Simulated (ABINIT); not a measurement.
# Optical-spectrum calculation, with input and output: TiAl3 (part 1 of 2)

TiAl3 (4 atoms in the cell), computed with Kohn-Sham DFT of a periodic cell, LDA, HGH LDA, no spin polarisation (ABINIT 10.8.3).

The structure derives from a Materials Project entry.

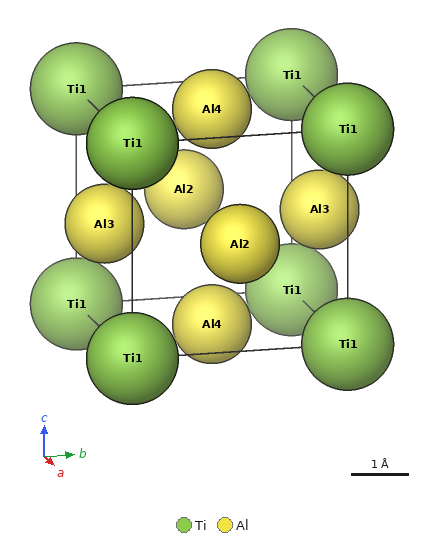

The structure as given in the input (spheres-only view of the cell of the calculation, seen slightly off an axis; atoms are numbered from 1 in the order of the input). An atom can appear more than once, as a periodic image.

## Input file
```
ndtset 3

pp_dirpath "./"
pseudos "Ti.hgh, Al.hgh"

acell 3*1.0 Angstrom
rprim
     3.9556712500     0.0000000000     0.0000000000
     0.0000000000     3.9556712500     0.0000000000
     0.0000000000     0.0000000000     3.9556712500
ntypat 2
znucl 22 13
natom 4
typat 1 2 2 2
xred
            0.0            0.0            0.0
            0.0            1/2            1/2
            1/2            0.0            1/2
            1/2            1/2            0.0

ecut 32.0

ngkpt 12 12 12
nshiftk 1
shiftk 0.5 0.5 0.5
istwfk *1

ixc 7

occopt 4
tsmear 0.1 eV

nstep 80

iomode 3
prteig 0
prtebands 0

nband1 11
tolvrs1 1.0e-12
prtden1 1
prtwf1 0
kptopt1 1

iscf2 -3
getden2 1
nband2 22
nbdbuf2 4
tolwfr2 1.0e-12
nstep2 120
prtden2 0
kptopt2 1

optdriver3 8
wfk_task3 "wfk_optics_fullbz"
getwfk3 2
nband3 18
kptopt3 1
prtevk3 1
inclvkb3 2
```

## File optic.abi
```
&FILES
 ddkfile_1 = 'runo_DS3_1_EVK.nc',
 ddkfile_2 = 'runo_DS3_2_EVK.nc',
 ddkfile_3 = 'runo_DS3_3_EVK.nc',
 wfkfile = 'runo_DS3_WFK.nc'
/
&PARAMETERS
 broadening = 0.005512,
 domega = 0.002,
 maxomega = 0.8,
 scissor = 0.000000,
 tolerance = 0.002
/
&COMPUTATIONS
 num_lin_comp = 1,
 lin_comp = 11,
 num_nonlin_comp = 0
/
```

Run as:
```bash
abinit run.abi > log 2>&1
optic optic.abi > optic.log 2>&1
```

## The program's output
```
.Version 10.8.3 of ABINIT
 DATASET    1 : space group Pm -3 m (#221); Bravais cP (primitive cubic)
================================================================================
 Values of the parameters that define the memory need for DATASET  1.
     intxc =       0    ionmov =       0      iscf =       7    lmnmax =       6
     lnmax =       6     mgfft =      40  mpssoang =       3    mqgrid =    3001
     natom =       4  nloc_mem =       1    nspden =       1   nspinor =       1
    nsppol =       1      nsym =      48    n1xccc =       0    ntypat =       2
    occopt =       4   xclevel =       1
       mpw =        3683          nfft =       64000          nkpt =          56
================================================================================
================================================================================

 DATASET    2 : space group Pm -3 m (#221); Bravais cP (primitive cubic)
================================================================================
 Values of the parameters that define the memory need for DATASET  2.
     intxc =       0    ionmov =       0      iscf =      -3    lmnmax =       6
     lnmax =       6     mgfft =      40  mpssoang =       3    mqgrid =    3001
     natom =       4  nloc_mem =       1    nspden =       1   nspinor =       1
    nsppol =       1      nsym =      48    n1xccc =       0    ntypat =       2
    occopt =       4   xclevel =       1
       mpw =        3683          nfft =       64000          nkpt =          56
================================================================================
================================================================================

 DATASET    3 : space group Pm -3 m (#221); Bravais cP (primitive cubic)
================================================================================
 Values of the parameters that define the memory need for DATASET  3.
     intxc =       0    ionmov =       0      iscf =       7    lmnmax =       6
     lnmax =       6     mgfft =      40  mpssoang =       3    mqgrid =    3001
     natom =       4  nloc_mem =       1    nspden =       1   nspinor =       1
    nsppol =       1      nsym =      48    n1xccc =       0    ntypat =       2
    occopt =       4   xclevel =       1
       mpw =        3683          nfft =       64000          nkpt =          56
================================================================================
================================================================================

--------------------------------------------------------------------------------
------------- Echo of variables that govern the present computation ------------
--------------------------------------------------------------------------------
 -outvars: echo values of preprocessed input variables --------
            acell      1.8897261259E+00  1.8897261259E+00  1.8897261259E+00 Bohr
              amu      4.78800000E+01  2.69815390E+01
             ecut      3.20000000E+01 Hartree
           getden1          0
           getden2          1
           getden3          0
           getwfk1          0
           getwfk2          0
           getwfk3          2
             iscf1          7
             iscf2         -3
             iscf3          7
              ixc           7
           jdtset        1    2    3
                       outvar_i_n : Printing only first  50 k-points.
         kptrlatt       12    0    0      0   12    0      0    0   12
          kptrlen      8.97016237E+01
            natom           4
            nband1         11
            nband2         22
            nband3         18
           nbdbuf1          0
           nbdbuf2          4
           nbdbuf3          0
           ndtset           3
            ngfft          40      40      40
             nkpt          56
            nstep1         80
            nstep2        120
            nstep3         80
             nsym          48
           ntypat           2
                       prtocc : prtvol=0, do not print more k-points.
                       prtocc : prtvol=0, do not print more k-points.
                       prtocc : prtvol=0, do not print more k-points.
           occopt           4
        optdriver1          0
        optdriver2          0
        optdriver3          8
           prtden1          1
           prtden2          0
           prtden3          1
        prtebands           0
           prteig           0
           prtevk1          0
           prtevk2          0
           prtevk3          1
            prtwf1          0
            prtwf2          1
            prtwf3          1
            rprim      3.9556712500E+00  0.0000000000E+00  0.0000000000E+00
                       0.0000000000E+00  3.9556712500E+00  0.0000000000E+00
                       0.0000000000E+00  0.0000000000E+00  3.9556712500E+00
           shiftk      5.00000000E-01  5.00000000E-01  5.00000000E-01
          spgroup         221
           tolvrs1     1.00000000E-12
           tolvrs2     0.00000000E+00
           tolvrs3     0.00000000E+00
           tolwfr1     0.00000000E+00
           tolwfr2     1.00000000E-12
           tolwfr3     0.00000000E+00
           tsmear      3.67493222E-03 Hartree
            typat      1  2  2  2
         wfk_task1          0
         wfk_task2          0
         wfk_task3          7
                       outvars : Printing only first  50 k-points.
           xangst      0.0000000000E+00  0.0000000000E+00  0.0000000000E+00
                       0.0000000000E+00  1.9778356250E+00  1.9778356250E+00
                       1.9778356250E+00  0.0000000000E+00  1.9778356250E+00
                       1.9778356250E+00  1.9778356250E+00  0.0000000000E+00
            xcart      0.0000000000E+00  0.0000000000E+00  0.0000000000E+00
                       0.0000000000E+00  3.7375676533E+00  3.7375676533E+00
                       3.7375676533E+00  0.0000000000E+00  3.7375676533E+00
                       3.7375676533E+00  3.7375676533E+00  0.0000000000E+00
             xred      0.0000000000E+00  0.0000000000E+00  0.0000000000E+00
                       0.0000000000E+00  5.0000000000E-01  5.0000000000E-01
                       5.0000000000E-01  0.0000000000E+00  5.0000000000E-01
                       5.0000000000E-01  5.0000000000E-01  0.0000000000E+00
            znucl       22.00000   13.00000

================================================================================

 chkinp: Checking input parameters for consistency, jdtset=   1.

 chkinp: Checking input parameters for consistency, jdtset=   2.

 chkinp: Checking input parameters for consistency, jdtset=   3.

================================================================================
== DATASET  1 ==================================================================

--- !DatasetInfo
iteration_state: {dtset: 1, }
dimensions: {natom: 4, nkpt: 56, mband: 11, nsppol: 1, nspinor: 1, nspden: 1, mpw: 3683, }
cutoff_energies: {ecut:  32.0, pawecutdg:  -1.0, }
electrons: {nelect:   1.30000000E+01, charge:   0.00000000E+00, occopt:   4.00000000E+00, tsmear:   3.67493222E-03, }
meta: {optdriver: 0, ionmov: 0, optcell: 0, iscf: 7, paral_kgb: 0, }
...

 Exchange-correlation functional for the present dataset will be:
  LDA: Perdew-Wang 92 LSD fit to Ceperley-Alder data - ixc=7
  J.P.Perdew and Y.Wang, PRB 45, 13244 (1992)

 Real(R)+Recip(G) space primitive vectors, cartesian coordinates (Bohr,Bohr^-1):
 R(1)=  7.4751353  0.0000000  0.0000000  G(1)=  0.1337768  0.0000000  0.0000000
 R(2)=  0.0000000  7.4751353  0.0000000  G(2)=  0.0000000  0.1337768  0.0000000
 R(3)=  0.0000000  0.0000000  7.4751353  G(3)=  0.0000000  0.0000000  0.1337768
 Unit cell volume ucvol=  4.1769298E+02 bohr^3
 Angles (23,13,12)=  9.00000000E+01  9.00000000E+01  9.00000000E+01 degrees

 getcut: wavevector=  0.0000  0.0000  0.0000  ngfft=  40  40  40
         ecut(hartree)=     32.000   => boxcut(ratio)=   2.10136

--- Pseudopotential description ------------------------------------------------
- pspini: atom type   1  psp file is ./Ti.hgh
  22.00000   4.00000     10605                znucl, zion, pspdat
    3    1    2    0      2001   0.00000      pspcod,pspxc,lmax,lloc,mmax,r2well

 pspatm : COMMENT -
  the projectors are not normalized,
  so that the KB energies are not consistent with
  definition in PRB44, 8503 (1991).
  However, this does not influence the results obtained hereafter.

- pspini: atom type   2  psp file is ./Al.hgh
  13.00000   3.00000     10605                znucl, zion, pspdat
    3    1    1    0      2001   0.00000      pspcod,pspxc,lmax,lloc,mmax,r2well

 pspatm : COMMENT -
  the projectors are not normalized,
  so that the KB energies are not consistent with
  definition in PRB44, 8503 (1991).
  However, this does not influence the results obtained hereafter.

  -1.57040192E+02                                ecore*ucvol(ha*bohr**3)
--------------------------------------------------------------------------------

================================================================================

--- !BeginCycle
iteration_state: {dtset: 1, }
solver: {iscf: 7, nstep: 80, nline: 4, wfoptalg: 0, }
tolerances: {tolvrs: 1.00E-12, }
...

     iter   Etot(hartree)      deltaE(h)  residm     vres2
 ETOT  1  -9.0575151754638    -9.058E+00 1.013E-01 3.312E+03
 ETOT  2  -9.2488188391894    -1.913E-01 1.826E-02 3.569E+03
 ETOT  3  -9.7946901503610    -5.459E-01 1.393E-02 4.509E+02
 ETOT  4  -9.8974898656164    -1.028E-01 2.049E-02 3.533E+01
 ETOT  5  -9.9019718015877    -4.482E-03 7.726E-03 2.737E+01
 ETOT  6  -9.9064871818307    -4.515E-03 2.624E-03 8.905E+00
 ETOT  7  -9.9086063691849    -2.119E-03 2.515E-03 8.464E-01
 ETOT  8  -9.9088145338213    -2.082E-04 2.286E-03 4.191E-02
 ETOT  9  -9.9088249590796    -1.043E-05 1.527E-03 5.460E-03
 ETOT 10  -9.9088264390705    -1.480E-06 1.202E-03 2.565E-07
 ETOT 11  -9.9088264388673     2.033E-10 7.655E-04 6.637E-06
 ETOT 12  -9.9088264405519    -1.685E-09 3.890E-04 1.262E-07
 ETOT 13  -9.9088264405839    -3.193E-11 5.012E-04 1.438E-09
 ETOT 14  -9.9088264405844    -5.738E-13 2.152E-04 4.635E-11
 ETOT 15  -9.9088264405844     3.197E-14 2.544E-04 5.076E-12
 ETOT 16  -9.9088264405846    -2.256E-13 1.386E-04 1.871E-13

 At SCF step   16       vres2   =  1.87E-13 < tolvrs=  1.00E-12 =>converged.

 Cartesian components of stress tensor (hartree/bohr^3)
  sigma(1 1)=  1.94888259E-04  sigma(3 2)=  0.00000000E+00
  sigma(2 2)=  1.94888259E-04  sigma(3 1)=  0.00000000E+00
  sigma(3 3)=  1.94888259E-04  sigma(2 1)=  0.00000000E+00
```

Cost: the ABINIT run behind this (4 atoms in its input) took 5.5 min on one thread of Intel Xeon Platinum 8488C (Sapphire Rapids). The host was shared, so the time is rough.
